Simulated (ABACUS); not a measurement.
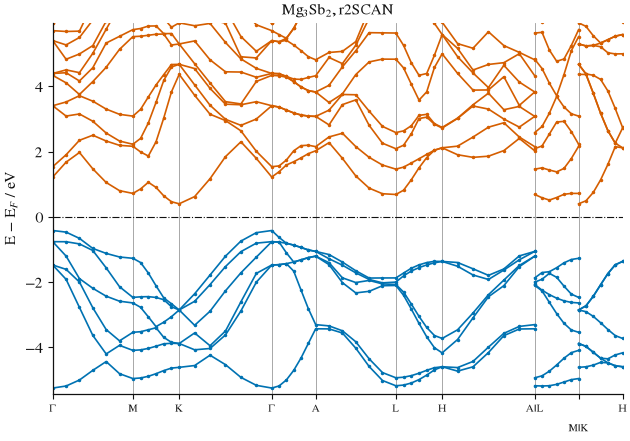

Band structure. Energies are counted from the Fermi level. The path has few k points, so lines between them are rough.

The ABACUS input:

INPUT:
```
INPUT_PARAMETERS
suffix              Mg3Sb2
calculation         nscf
basis_type          pw
pseudo_dir          ./
symmetry            -1
dft_functional      MGGA_X_R2SCAN+MGGA_C_R2SCAN
ecutwfc             97.0
pseudo_rcut         7
nspin               1
nbands              42
ks_solver           dav
smearing_method     fd
smearing_sigma      0.00367493
scf_thr             1e-08
scf_nmax            100
mixing_type         broyden
mixing_beta         0.7
mixing_tau          1
init_chg            file
pw_diag_thr         1e-07
out_band            1
kpar                4
```

STRU:
```
ATOMIC_SPECIES
Sb 121.7600 Sb_ONCV_PBE-1.2.upf
Mg 24.3050 Mg_ONCV_PBE-1.2.upf

LATTICE_CONSTANT
1.8897261246

LATTICE_VECTORS
4.5820000000 0.0000000000 0.0000000000
-2.2910000000 3.9681284001 0.0000000000
0.0000000000 0.0000000000 7.2440000000

ATOMIC_POSITIONS
Direct

Sb
0.0
2
0.6666666667 0.3333333333 0.7650000000 1 1 1
0.3333333333 0.6666666667 0.2350000000 1 1 1

Mg
0.0
3
0.0000000000 0.0000000000 0.0000000000 1 1 1
0.6666666667 0.3333333333 0.3700000000 1 1 1
0.3333333333 0.6666666667 0.6300000000 1 1 1
```

KPT:
```
K_POINTS
12
Line
0.00000000 0.00000000 0.00000000 6 // G
0.50000000 0.00000000 0.00000000 6 // M
0.33333333 0.33333333 0.00000000 6 // K
0.00000000 0.00000000 0.00000000 6 // G
0.00000000 0.00000000 0.50000000 6 // A
0.50000000 0.00000000 0.50000000 6 // L
0.33333333 0.33333333 0.50000000 6 // H
0.00000000 0.00000000 0.50000000 1 // A
0.50000000 0.00000000 0.50000000 6 // L
0.50000000 0.00000000 0.00000000 1 // M
0.33333333 0.33333333 0.00000000 6 // K
0.33333333 0.33333333 0.50000000 1 // H
```

System: Mg3Sb2, space group P-3m1 (No. 164), 5 atoms in the cell.

Method: r2SCAN, SG15 ONCV 1.2 PBE, no spin polarisation, no spin-orbit coupling, 1320 eV cutoff, Fermi-Dirac smearing of 0.05 eV (ABACUS 3.10.1).

> Is there a gap? Give its size, its kind and where the band edges lie.

The material is gapped. The gap along this path is 0.82 eV and indirect, from the valence-band top at Γ to the conduction-band bottom at K; the smallest direct gap is 1.64 eV, at Γ.

> What are the direct gaps at K, M and Γ?

The direct gaps are 3.26 eV at K, 1.99 eV at M and 1.64 eV at Γ.

> How much do the top valence band and the lowest conduction band disperse along the path?

The top valence band spans 2.4 eV and the lowest conduction band 2.0 eV.

The density is read from an earlier self-consistent run, whose mesh may be coarse. The potentials were made for another functional. Spin-orbit coupling is left out, which matters for Sb. LDA, GGA and most meta-GGA functionals understate gaps.

Run time: the ABACUS run behind this (5 atoms in its input, one SCF iteration) took 3.8 min of wall time on 4 MPI ranks of Intel Xeon Platinum 8488C (Sapphire Rapids). The command was `OMP_NUM_THREADS=1 mpirun -np 4 abacus > log`. The host was shared, so the time is rough.
